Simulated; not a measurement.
**Geometry relaxation, with input and output: SiC$_{2}$N$_{4}$ (part 1 of 2)**

SiC$_{2}$N$_{4}$ (Pn-3m, 14 atoms in the cell), computed with DFT PBE, scalar-relativistic, plane waves, PAW, no spin polarisation.

The structure derives from an entry of the Crystallography Open Database.

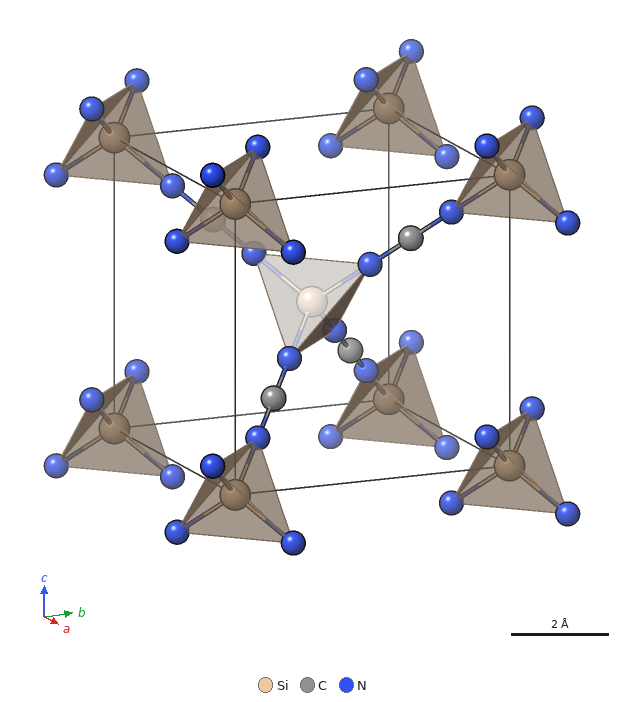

**Figure 1.** The input geometry (polyhedral view of the cell of the calculation, seen slightly off an axis; polyhedra are completed across the faces of the cell).

Key numbers:

- outcome: converged
- space group (tolerance 0.01 Å): Pn-3m (224)
- electrons treated: 64
- free energy: −5349.7645 eV
- Fermi energy: 1.299 eV
- gap on the k-point mesh: 4.26 eV
- pressure: 0.35 GPa
- final volume: 298.05 Å³
- largest force (length of the vector) at the end: 0.049 eV/Å
- final cell: a = 6.680 Å, b = 6.680 Å, c = 6.680 Å, α = 90.00°, β = 90.00°, γ = 90.00°
- hardware: 4 threads of Intel Xeon @ 2.70GHz, 189 GiB of memory available, shared host
- wall time: 37 s (CPU time 2.2 min)
- peak memory: 0.74 GiB

The input:
```yaml
crystal:
  lattice:
    - [6.1885, 0.0, 0.0]
    - [0.0, 6.1885, 0.0]
    - [0.0, 0.0, 6.1885]
  atoms:
    - { symbol: Si, position: [0.0, 0.0, 0.0] }
    - { symbol: Si, position: [0.5, 0.5, 0.5] }
    - { symbol: C, position: [0.75, 0.75, 0.75] }
    - { symbol: C, position: [0.75, 0.25, 0.25] }
    - { symbol: C, position: [0.25, 0.25, 0.75] }
    - { symbol: C, position: [0.25, 0.75, 0.25] }
    - { symbol: "N", position: [0.853, 0.853, 0.853] }
    - { symbol: "N", position: [0.647, 0.353, 0.353] }
    - { symbol: "N", position: [0.147, 0.147, 0.853] }
    - { symbol: "N", position: [0.353, 0.647, 0.353] }
    - { symbol: "N", position: [0.853, 0.147, 0.147] }
    - { symbol: "N", position: [0.647, 0.647, 0.647] }
    - { symbol: "N", position: [0.147, 0.853, 0.147] }
    - { symbol: "N", position: [0.353, 0.353, 0.647] }
basis:
  ecutwfc: 420
kpoints:
  mp_grid: { grid: [4, 4, 4] }
hamiltonian:
  xc: pbe
scf:
  occupations: { method: gaussian, width: 0.1 }
output:
  forces: true
  stress: true
  eigenvalues: true
relax:
  adjacent_minimum: "off"
  f_tol: 0.05
  max_steps: 80
  cell: { stress_tol: 0.5 }
```

Launch command:
```bash
dft run input.yaml --threads 4 --pin off --max-ram 9216MiB --backend cpu --events-out ev --progress --plain --runs-dir out
```

Output:
```
Engine: dft, x86_64-unknown-linux-gnu
Pseudopotentials: kind: paw
Pseudopotential: Si, paw, valence charge 4, recommended cutoff 420 eV (normal), Si.paw
Pseudopotential: C, paw, valence charge 4, recommended cutoff 420 eV (normal), C.paw
Pseudopotential: N, paw, valence charge 5, recommended cutoff 420 eV (normal), N.paw
Functional definition: PBE
  parameter kappa = 0.804
  parameter beta = 0.06672455060314922
  exchange = pbe_x(kappa = kappa, mu = beta*pi^2/3)
  correlation = pbe_c(beta = beta)
Crystal: 14 atoms, lattice volume = 237.004 Å³
Basis set: ecut = 420 eV, 4625 PW (Γ), exchange–correlation on 90×90×90 points (8 copies of the dense FFT grid, shifted against one another)
Bands: 46, of which v1, the nominal top of the filled ones, is band 32 counted from 1 (31 counted from 0)
Symmetry: 48 space group operations
Space group: Pn-3m (ITA 224), of the structure as read, at distance tolerance 6.2e-5 Å
k-points: 10 of 64
Non-local potential: Si, projectors of the file, l = 0: 2, l = 1: 2, l = 2: 2
Non-local potential: C, projectors of the file, l = 0: 2, l = 1: 2, l = 2: 1
Non-local potential: N, projectors of the file, l = 0: 2, l = 1: 2, l = 2: 1
PAW form: soft (Blöchl's): semilocal exchange-correlation on the pseudo side does not see the compensation charge
PAW one-centre angular grid: Si, 110 points (default); XC on 64 Gauss nodes
PAW one-centre angular grid: C, 110 points (default); XC on 64 Gauss nodes
PAW one-centre angular grid: N, 110 points (default); XC on 64 Gauss nodes
Initial density: superposition of atomic densities (neutral atoms: chi_scale 0, normalization atom), corrected by the library's trained network
Initial wavefunctions: pseudopotential atomic-orbital guess
Functional: x = pbe(κ = 0.804, μ = 0.2195149727645171), c = pbe(β = 0.06672455060314922)
SCF iter   1: F=—  HF=-5342.266228 eV  |F-HF|=—  |Δ(HF+E_count)|=         —  Δρ=4.99e-3  dr2=2.95e-2  ethr=1.77e-3  ⟨swp⟩=11.4  Hψ=2669  notcnv=0  defer=1
preconditioner: auto → Resta (q_TF=auto, 2.193 Å⁻¹)  ε∞=2.5  [insulator: Δε(μ)=4.208 eV  Ē_g=15.623 eV  σ=0.100 eV  W_gap=1.00  n_scr=32 (ndim 8)  ℏωp=19.3 eV  f_vac=0.358  D(μ)=0.00/eV (n_scr^D=0)  ε∞_Penn≈2.5]
SCF iter   2: F=—  HF=-5342.279735 eV  |F-HF|=—  |Δ(HF+E_count)|=   1.35e-2  Δρ=2.46e-3  dr2=8.09e-3  ethr=4.61e-5  ⟨swp⟩=2.2  Hψ=758  notcnv=0  defer=36
SCF iter   3: F=—  HF=-5342.285932 eV  |F-HF|=—  |Δ(HF+E_count)|=   6.20e-3  Δρ=3.32e-4  dr2=3.30e-4  ethr=1.26e-5  ⟨swp⟩=2.2  Hψ=662  notcnv=0  defer=36
SCF iter   4: F=—  HF=-5342.285935 eV  |F-HF|=—  |Δ(HF+E_count)|=   2.87e-6  Δρ=1.37e-4  dr2=4.17e-5  ethr=5.16e-7  ⟨swp⟩=2.1  Hψ=695  notcnv=0  defer=36
SCF iter   5: F=—  HF=-5342.285865 eV  |F-HF|=—  |Δ(HF+E_count)|=   6.95e-5  Δρ=4.50e-5  dr2=4.13e-6  ethr=6.51e-8  ⟨swp⟩=2.0  Hψ=687  notcnv=0  defer=36
SCF iter   6: F=—  HF=-5342.285870 eV  |F-HF|=—  |Δ(HF+E_count)|=   4.59e-6  Δρ=1.83e-5  dr2=5.39e-7  ethr=6.46e-9  ⟨swp⟩=2.0  Hψ=629  notcnv=0  defer=36
SCF iter   7: F=-5342.285871 eV  HF=-5342.285871 eV  |F-HF|=2.96e-9  |Δ(HF+E_count)|=   5.41e-7  Δρ=6.16e-6  dr2=8.74e-8  ethr=1.56e-10  ⟨swp⟩=11.6  Hψ=2495  notcnv=0
SCF 1 converged in 7 iterations: F = -5342.285871 eV  dr2 = 8.74e-8
  greatest PAW one-centre occupation: 0.876 electrons in one spin orbital (limit 2), on the C atom at site 5 (counted from 0), in its partial waves of l = 1
relax step   1: F+E_penalty+E_count = -5342.28587058 eV  Δ(F+E_penalty+E_count) = +0.000e0 eV  max|allowed force component| = 5.171e0 eV/Å  Δτ_max = 0.0000 Å  P = +43.245 GPa  Ω = 237.004 Å³  (7 SCF iters, dr2 threshold 1.00e-7 eV, accepted)
Crystal: 14 atoms, lattice volume = 274.261 Å³
Basis set: ecut = 420 eV, 5377 PW (Γ), exchange–correlation on 90×90×90 points (8 copies of the dense FFT grid, shifted against one another)
Initial density: handed on by an earlier stage of this run
Initial wavefunctions: those handed on with the density
SCF iter   1: F=—  HF=-5351.111659 eV  |F-HF|=—  |Δ(HF+E_count)|=         —  Δρ=4.47e-2  dr2=6.29e0  ethr=3.10e-3  ⟨swp⟩=8.4  Hψ=1782  notcnv=0
preconditioner: auto → Resta (q_TF=auto, 2.141 Å⁻¹)  ε∞=2.7  [insulator: Δε(μ)=3.236 eV  Ē_g=13.806 eV  σ=0.100 eV  W_gap=1.00  n_scr=32 (ndim 8)  ℏωp=17.9 eV  f_vac=0.433  D(μ)=0.00/eV (n_scr^D=0)  ε∞_Penn≈2.7  vacuum switching on, ρ_ref=1.4e-2 e/Å³]
SCF iter   2: F=—  HF=-5348.978296 eV  |F-HF|=—  |Δ(HF+E_count)|=    2.13e0  Δρ=1.36e-2  dr2=5.95e-1  ethr=3.10e-3  ⟨swp⟩=3.0  Hψ=981  notcnv=0  defer=79
SCF iter   3: F=—  HF=-5348.731610 eV  |F-HF|=—  |Δ(HF+E_count)|=   2.47e-1  Δρ=3.59e-3  dr2=5.13e-2  ethr=9.29e-4  ⟨swp⟩=2.1  Hψ=745  notcnv=0  defer=79
SCF iter   4: F=—  HF=-5348.710992 eV  |F-HF|=—  |Δ(HF+E_count)|=   2.06e-2  Δρ=1.53e-3  dr2=5.78e-3  ethr=8.01e-5  ⟨swp⟩=2.0  Hψ=683  notcnv=0  defer=79
SCF iter   5: F=—  HF=-5348.709685 eV  |F-HF|=—  |Δ(HF+E_count)|=   1.31e-3  Δρ=4.73e-4  dr2=5.99e-4  ethr=9.04e-6  ⟨swp⟩=2.2  Hψ=810  notcnv=0  defer=77
SCF iter   6: F=—  HF=-5348.709540 eV  |F-HF|=—  |Δ(HF+E_count)|=   1.46e-4  Δρ=6.57e-5  dr2=1.07e-5  ethr=9.36e-7  ⟨swp⟩=2.9  Hψ=739  notcnv=0  defer=77
SCF iter   7: F=-5348.709542 eV  HF=-5348.709542 eV  |F-HF|=5.00e-8  |Δ(HF+E_count)|=   2.00e-6  Δρ=1.09e-5  dr2=2.34e-7  ethr=2.19e-9  ⟨swp⟩=15.0  Hψ=2980  notcnv=0
SCF 2 converged in 7 iterations: F = -5348.709542 eV  dr2 = 2.34e-7
  greatest PAW one-centre occupation: 0.812 electrons in one spin orbital (limit 2), on the N atom at site 13 (counted from 0), in its partial waves of l = 0
relax step   2: F+E_penalty+E_count = -5348.70954189 eV  Δ(F+E_penalty+E_count) = -6.424e0 eV  max|allowed force component| = 1.164e0 eV/Å  Δτ_max = 0.0379 Å  P = +8.709 GPa  Ω = 274.261 Å³  energy of the carried Pulay correction = -8.952e-2 eV  (7 SCF iters, dr2 threshold 1.40e-6 eV, accepted)
Crystal: 14 atoms, lattice volume = 288.536 Å³
Basis set: ecut = 420 eV, 5575 PW (Γ), exchange–correlation on 90×90×90 points (8 copies of the dense FFT grid, shifted against one another)
iter 1 solved again at ethr=6.05e-4 eV; its pass at ethr=3.10e-3 eV (dr2=3.87e-1 eV) is discarded
SCF iter   1: F=—  HF=-5349.448120 eV  |F-HF|=—  |Δ(HF+E_count)|=         —  Δρ=9.90e-3  dr2=3.87e-1  ethr=6.05e-4  ⟨swp⟩=1.0  Hψ=2133  notcnv=0
preconditioner: auto → Resta (q_TF=auto, 2.123 Å⁻¹)  ε∞=2.5  [insulator: Δε(μ)=4.090 eV  Ē_g=14.103 eV  σ=0.100 eV  W_gap=1.00  n_scr=32 (ndim 8)  ℏωp=17.5 eV  f_vac=0.404  D(μ)=0.00/eV (n_scr^D=0)  ε∞_Penn≈2.5]
SCF iter   2: F=—  HF=-5349.329374 eV  |F-HF|=—  |Δ(HF+E_count)|=   1.19e-1  Δρ=4.15e-3  dr2=5.07e-2  ethr=6.05e-4  ⟨swp⟩=2.4  Hψ=848  notcnv=0
SCF iter   3: F=—  HF=-5349.311726 eV  |F-HF|=—  |Δ(HF+E_count)|=   1.76e-2  Δρ=1.37e-3  dr2=1.06e-2  ethr=7.92e-5  ⟨swp⟩=2.0  Hψ=683  notcnv=0
SCF iter   4: F=—  HF=-5349.307250 eV  |F-HF|=—  |Δ(HF+E_count)|=   4.48e-3  Δρ=3.48e-4  dr2=4.66e-4  ethr=1.66e-5  ⟨swp⟩=2.1  Hψ=701  notcnv=0
SCF iter   5: F=—  HF=-5349.306887 eV  |F-HF|=—  |Δ(HF+E_count)|=   3.63e-4  Δρ=1.17e-4  dr2=5.62e-5  ethr=7.29e-7  ⟨swp⟩=2.4  Hψ=745  notcnv=0  defer=1
SCF iter   6: F=—  HF=-5349.306859 eV  |F-HF|=—  |Δ(HF+E_count)|=   2.86e-5  Δρ=2.46e-5  dr2=1.41e-6  ethr=8.78e-8  ⟨swp⟩=2.0  Hψ=606  notcnv=0  defer=1
SCF iter   7: F=-5349.306858 eV  HF=-5349.306858 eV  |F-HF|=9.27e-8  |Δ(HF+E_count)|=   8.71e-7  Δρ=5.42e-6  dr2=1.26e-7  ethr=2.19e-9  ⟨swp⟩=11.3  Hψ=2328  notcnv=0
SCF 3 converged in 7 iterations: F = -5349.306858 eV  dr2 = 1.26e-7
  greatest PAW one-centre occupation: 0.805 electrons in one spin orbital (limit 2), on the N atom at site 11 (counted from 0), in its partial waves of l = 0
relax step   3: F+E_penalty+E_count = -5349.30685764 eV  Δ(F+E_penalty+E_count) = -5.973e-1 eV  max|allowed force component| = 4.407e-1 eV/Å  Δτ_max = 0.0134 Å  P = +2.155 GPa  Ω = 288.536 Å³  energy of the carried Pulay correction = -1.205e-1 eV  (7 SCF iters, dr2 threshold 1.40e-6 eV, accepted)
Crystal: 14 atoms, lattice volume = 294.017 Å³
Basis set: ecut = 420 eV, 5743 PW (Γ), exchange–correlation on 90×90×90 points (8 copies of the dense FFT grid, shifted against one another)
iter 1 solved again at ethr=8.63e-5 eV; its pass at ethr=3.10e-3 eV (dr2=5.53e-2 eV) is discarded
SCF iter   1: F=—  HF=-5349.378269 eV  |F-HF|=—  |Δ(HF+E_count)|=         —  Δρ=3.53e-3  dr2=5.39e-2  ethr=8.63e-5  ⟨swp⟩=1.0  Hψ=1949  notcnv=0
preconditioner: auto → Resta (q_TF=auto, 2.116 Å⁻¹)  ε∞=2.5  [insulator: Δε(μ)=4.256 eV  Ē_g=14.168 eV  σ=0.100 eV  W_gap=1.00  n_scr=56 (ndim 8)  ℏωp=17.3 eV  f_vac=0.398  D(μ)=0.00/eV (n_scr^D=0)  ε∞_Penn≈2.5]
SCF iter   2: F=—  HF=-5349.362300 eV  |F-HF|=—  |Δ(HF+E_count)|=   1.60e-2  Δρ=1.51e-3  dr2=6.50e-3  ethr=8.42e-5  ⟨swp⟩=2.0  Hψ=700  notcnv=0
SCF iter   3: F=—  HF=-5349.360137 eV  |F-HF|=—  |Δ(HF+E_count)|=   2.16e-3  Δρ=4.99e-4  dr2=1.35e-3  ethr=1.02e-5  ⟨swp⟩=2.0  Hψ=679  notcnv=0
SCF iter   4: F=—  HF=-5349.359502 eV  |F-HF|=—  |Δ(HF+E_count)|=   6.35e-4  Δρ=1.24e-4  dr2=5.74e-5  ethr=2.11e-6  ⟨swp⟩=2.1  Hψ=700  notcnv=0
SCF iter   5: F=—  HF=-5349.359472 eV  |F-HF|=—  |Δ(HF+E_count)|=   3.00e-5  Δρ=3.22e-5  dr2=5.23e-6  ethr=8.97e-8  ⟨swp⟩=2.2  Hψ=717  notcnv=0
SCF iter   6: F=-5349.359469 eV  HF=-5349.359470 eV  |F-HF|=2.59e-7  |Δ(HF+E_count)|=   2.12e-6  Δρ=9.30e-6  dr2=2.84e-7  ethr=2.19e-9  ⟨swp⟩=11.0  Hψ=2430  notcnv=0
SCF 4 converged in 6 iterations: F = -5349.359469 eV  dr2 = 2.84e-7
  greatest PAW one-centre occupation: 0.802 electrons in one spin orbital (limit 2), on the N atom at site 12 (counted from 0), in its partial waves of l = 0
relax step   4: F+E_penalty+E_count = -5349.35946930 eV  Δ(F+E_penalty+E_count) = -5.261e-2 eV  max|allowed force component| = 6.733e-2 eV/Å  Δτ_max = 0.0067 Å  P = +0.157 GPa  Ω = 294.017 Å³  energy of the carried Pulay correction = -1.319e-1 eV  (6 SCF iters, dr2 threshold 1.40e-6 eV, accepted)
Crystal: 14 atoms, lattice volume = 294.513 Å³
iter 1 solved again at ethr=1.32e-6 eV; its pass at ethr=3.10e-3 eV (dr2=8.47e-4 eV) is discarded
SCF iter   1: F=—  HF=-5349.359551 eV  |F-HF|=—  |Δ(HF+E_count)|=         —  Δρ=4.09e-4  dr2=8.52e-4  ethr=1.32e-6  ⟨swp⟩=1.3  Hψ=1637  notcnv=0
preconditioner: auto → Resta (q_TF=auto, 2.115 Å⁻¹)  ε∞=2.5  [insulator: Δε(μ)=4.284 eV  Ē_g=14.218 eV  σ=0.100 eV  W_gap=1.00  n_scr=56 (ndim 8)  ℏωp=17.3 eV  f_vac=0.394  D(μ)=0.00/eV (n_scr^D=0)  ε∞_Penn≈2.5]
SCF iter   2: F=—  HF=-5349.359311 eV  |F-HF|=—  |Δ(HF+E_count)|=   2.41e-4  Δρ=1.72e-4  dr2=6.98e-5  ethr=1.32e-6  ⟨swp⟩=2.0  Hψ=663  notcnv=0
SCF iter   3: F=—  HF=-5349.359214 eV  |F-HF|=—  |Δ(HF+E_count)|=   9.66e-5  Δρ=5.55e-5  dr2=1.16e-5  ethr=1.09e-7  ⟨swp⟩=2.1  Hψ=744  notcnv=0
SCF iter   4: F=—  HF=-5349.359210 eV  |F-HF|=—  |Δ(HF+E_count)|=   3.90e-6  Δρ=2.21e-5  dr2=1.71e-6  ethr=1.81e-8  ⟨swp⟩=3.0  Hψ=772  notcnv=0
SCF iter   5: F=-5349.359209 eV  HF=-5349.359210 eV  |F-HF|=1.03e-7  |Δ(HF+E_count)|=   7.61e-7  Δρ=4.45e-6  dr2=1.30e-7  ethr=4.43e-10  ⟨swp⟩=8.0  Hψ=2272  notcnv=0
SCF 5 converged in 5 iterations: F = -5349.359209 eV  dr2 = 1.30e-7
  greatest PAW one-centre occupation: 0.802 electrons in one spin orbital (limit 2), on the N atom at site 13 (counted from 0), in its partial waves of l = 0
relax step   5: F+E_penalty+E_count = -5349.35920950 eV  Δ(F+E_penalty+E_count) = +2.598e-4 eV  max|allowed force component| = 1.425e-2 eV/Å  Δτ_max = 0.0012 Å  P = +0.038 GPa  Ω = 294.513 Å³  energy of the carried Pulay correction = -1.330e-1 eV  (5 SCF iters, dr2 threshold 2.83e-7 eV, accepted)
Initial wavefunctions: pseudopotential atomic-orbital guess (no wavefunctions were taken with the density)
iter 1 solved again at ethr=4.96e-6 eV; its pass at ethr=3.10e-3 eV (dr2=3.17e-3 eV) is discarded
SCF iter   1: F=—  HF=-5349.739250 eV  |F-HF|=—  |Δ(HF+E_count)|=         —  Δρ=1.83e-3  dr2=1.76e-3  ethr=4.96e-6  ⟨swp⟩=3.2  Hψ=3587  notcnv=0
preconditioner: auto → Resta (q_TF=auto, 2.115 Å⁻¹)  ε∞=2.5  [insulator: Δε(μ)=4.288 eV  Ē_g=14.217 eV  σ=0.100 eV  W_gap=1.00  n_scr=56 (ndim 8)  ℏωp=17.3 eV  f_vac=0.394  D(μ)=0.00/eV (n_scr^D=0)  ε∞_Penn≈2.5]
SCF iter   2: F=—  HF=-5349.742691 eV  |F-HF|=—  |Δ(HF+E_count)|=   3.44e-3  Δρ=8.84e-4  dr2=3.43e-4  ethr=2.75e-6  ⟨swp⟩=2.1  Hψ=695  notcnv=0
SCF iter   3: F=—  HF=-5349.744104 eV  |F-HF|=—  |Δ(HF+E_count)|=   1.41e-3  Δρ=2.34e-4  dr2=4.67e-5  ethr=5.35e-7  ⟨swp⟩=2.0  Hψ=730  notcnv=0
SCF iter   4: F=—  HF=-5349.744165 eV  |F-HF|=—  |Δ(HF+E_count)|=   6.13e-5  Δρ=5.00e-5  dr2=4.83e-6  ethr=7.30e-8  ⟨swp⟩=2.0  Hψ=780  notcnv=0
SCF iter   5: F=—  HF=-5349.744095 eV  |F-HF|=—  |Δ(HF+E_count)|=   7.05e-5  Δρ=1.08e-5  dr2=1.35e-7  ethr=7.55e-9  ⟨swp⟩=2.7  Hψ=829  notcnv=0
SCF iter   6: F=-5349.744095 eV  HF=-5349.744095 eV  |F-HF|=7.73e-10  |Δ(HF+E_count)|=   9.19e-8  Δρ=9.29e-7  dr2=6.97e-10  ethr=2.19e-11  ⟨swp⟩=9.0  Hψ=2219  notcnv=0
SCF 6 converged in 6 iterations: F = -5349.744095 eV  dr2 = 6.97e-10
relax step   6: F+E_penalty+E_count = -5349.74409477 eV  Δ(F+E_penalty+E_count) = -3.849e-1 eV  max|allowed force component| = 5.006e-3 eV/Å  Δτ_max = 0.0000 Å  P = +1.613 GPa  Ω = 294.513 Å³  stress off target by 1.61e0 GPa  SCF on the basis re-selected at this cell (its energy is not comparable with the rows above)  (6 SCF iters)
basis re-selected at this cell: Δ(F+E_penalty+E_count) = -3.849e-1 eV, ΔP = +1.575 GPa vs the last step (what re-selecting the basis moved, of the pressure what is left beyond the Pulay correction that the steps carried, after the strain that the cell walked since its last selection, with what the two solves' SCF thresholds leave and, on support functions, any second-order correction that the steps lacked; it is no measure of the basis error at this ecutwfc). This SCF's stress stands 1.61e0 GPa from its target on what of the cell is left free (relax.cell.stress_tol is 5.00e-1 GPa) and its largest allowed force component is 5.01e-3 eV/Å (relax.f_tol is 5.00e-2 eV/Å): not within both, so this SCF does not close the relaxation
Crystal: 14 atoms, lattice volume = 298.047 Å³
iter 1 solved again at ethr=2.92e-5 eV; its pass at ethr=3.10e-3 eV (dr2=1.87e-2 eV) is discarded
SCF iter   1: F=—  HF=-5349.763985 eV  |F-HF|=—  |Δ(HF+E_count)|=         —  Δρ=2.15e-3  dr2=1.70e-2  ethr=2.92e-5  ⟨swp⟩=1.0  Hψ=1713  notcnv=0
preconditioner: auto → Resta (q_TF=auto, 2.111 Å⁻¹)  ε∞=2.5  [insulator: Δε(μ)=4.245 eV  Ē_g=14.122 eV  σ=0.100 eV  W_gap=1.00  n_scr=56 (ndim 8)  ℏωp=17.2 eV  f_vac=0.401  D(μ)=0.00/eV (n_scr^D=0)  ε∞_Penn≈2.5]
SCF iter   2: F=—  HF=-5349.758517 eV  |F-HF|=—  |Δ(HF+E_count)|=   5.47e-3  Δρ=8.57e-4  dr2=2.31e-3  ethr=2.65e-5  ⟨swp⟩=2.1  Hψ=690  notcnv=0
SCF iter   3: F=—  HF=-5349.757667 eV  |F-HF|=—  |Δ(HF+E_count)|=   8.50e-4  Δρ=2.88e-4  dr2=4.94e-4  ethr=3.62e-6  ⟨swp⟩=2.0  Hψ=690  notcnv=0
SCF iter   4: F=—  HF=-5349.757409 eV  |F-HF|=—  |Δ(HF+E_count)|=   2.58e-4  Δρ=8.51e-5  dr2=2.82e-5  ethr=7.72e-7  ⟨swp⟩=2.0  Hψ=695  notcnv=0
SCF iter   5: F=—  HF=-5349.757392 eV  |F-HF|=—  |Δ(HF+E_count)|=   1.63e-5  Δρ=2.99e-5  dr2=3.80e-6  ethr=4.41e-8  ⟨swp⟩=2.3  Hψ=761  notcnv=0
SCF iter   6: F=-5349.757389 eV  HF=-5349.757389 eV  |F-HF|=7.62e-8  |Δ(HF+E_count)|=   3.26e-6  Δρ=4.79e-6  dr2=5.35e-8  ethr=2.19e-9  ⟨swp⟩=10.8  Hψ=2246  notcnv=0
SCF 7 converged in 6 iterations: F = -5349.757389 eV  dr2 = 5.35e-8
  greatest PAW one-centre occupation: 0.800 electrons in one spin orbital (limit 2), on the N atom at site 12 (counted from 0), in its partial waves of l = 0
relax step   7: F+E_penalty+E_count = -5349.75738905 eV  Δ(F+E_penalty+E_count) = -1.329e-2 eV  max|allowed force component| = 2.839e-2 eV/Å  Δτ_max = 0.0019 Å  P = +0.344 GPa  Ω = 298.047 Å³  energy of the carried Pulay correction = -7.678e-3 eV  (6 SCF iters, dr2 threshold 1.40e-6 eV, accepted)
iter 1 solved again at ethr=2.22e-6 eV; its pass at ethr=3.10e-3 eV (dr2=1.42e-3 eV) is discarded
SCF iter   1: F=—  HF=-5349.764567 eV  |F-HF|=—  |Δ(HF+E_count)|=         —  Δρ=5.12e-5  dr2=1.33e-6  ethr=2.22e-6  ⟨swp⟩=3.0  Hψ=3658  notcnv=0
eigensolver tolerance schedule: the retry pair's looser diagonalisation over-reported the residual by 1064.65 of it (diagonalisation noise at 3.21 of the residual, at the tolerance the schedule requests for it); recorded, not acted on — ethr = c·dr2/N_el stays at c = 1.0e-1
preconditioner: auto → Resta (q_TF=auto, 2.111 Å⁻¹)  ε∞=2.5  [insulator: Δε(μ)=4.263 eV  Ē_g=14.157 eV  σ=0.100 eV  W_gap=1.00  n_scr=56 (ndim 8)  ℏωp=17.2 eV  f_vac=0.399  D(μ)=0.00/eV (n_scr^D=0)  ε∞_Penn≈2.5]
SCF iter   2: F=—  HF=-5349.764501 eV  |F-HF|=—  |Δ(HF+E_count)|=   6.64e-5  Δρ=2.54e-5  dr2=2.68e-7  ethr=2.08e-9  ⟨swp⟩=3.2  Hψ=988  notcnv=0
SCF iter   3: F=—  HF=-5349.764502 eV  |F-HF|=—  |Δ(HF+E_count)|=   1.01e-6  Δρ=7.37e-6  dr2=2.64e-8  ethr=4.18e-10  ⟨swp⟩=2.2  Hψ=693  notcnv=0
SCF iter   4: F=-5349.764502 eV  HF=-5349.764502 eV  |F-HF|=1.33e-9  |Δ(HF+E_count)|=   8.87e-8  Δρ=9.80e-7  dr2=2.01e-9  ethr=2.19e-11  ⟨swp⟩=9.0  Hψ=1992  notcnv=0
SCF 8 converged in 4 iterations: F = -5349.764502 eV  dr2 = 2.01e-9
relax step   8: F+E_penalty+E_count = -5349.76450213 eV  Δ(F+E_penalty+E_count) = -7.113e-3 eV  max|allowed force component| = 2.816e-2 eV/Å  Δτ_max = 0.0000 Å  P = +0.349 GPa  Ω = 298.047 Å³  stress off target by 3.49e-1 GPa  SCF on the basis re-selected at this cell (its energy is not comparable with the rows above)  (4 SCF iters)
```

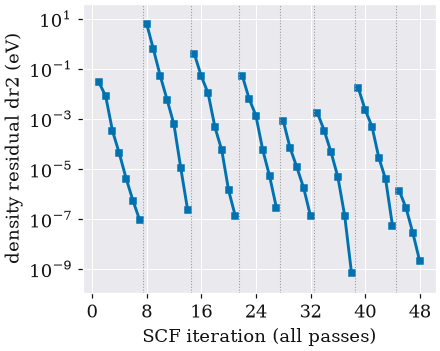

**Figure 2.** Convergence of the self-consistent field: density residual dr2 against the SCF iteration. The dotted lines part the SCF passes of the relaxation: geometry steps, rejected trials and re-solves on a re-selected basis. The 8 passes take 4 to 7 iterations each, 48 in all.
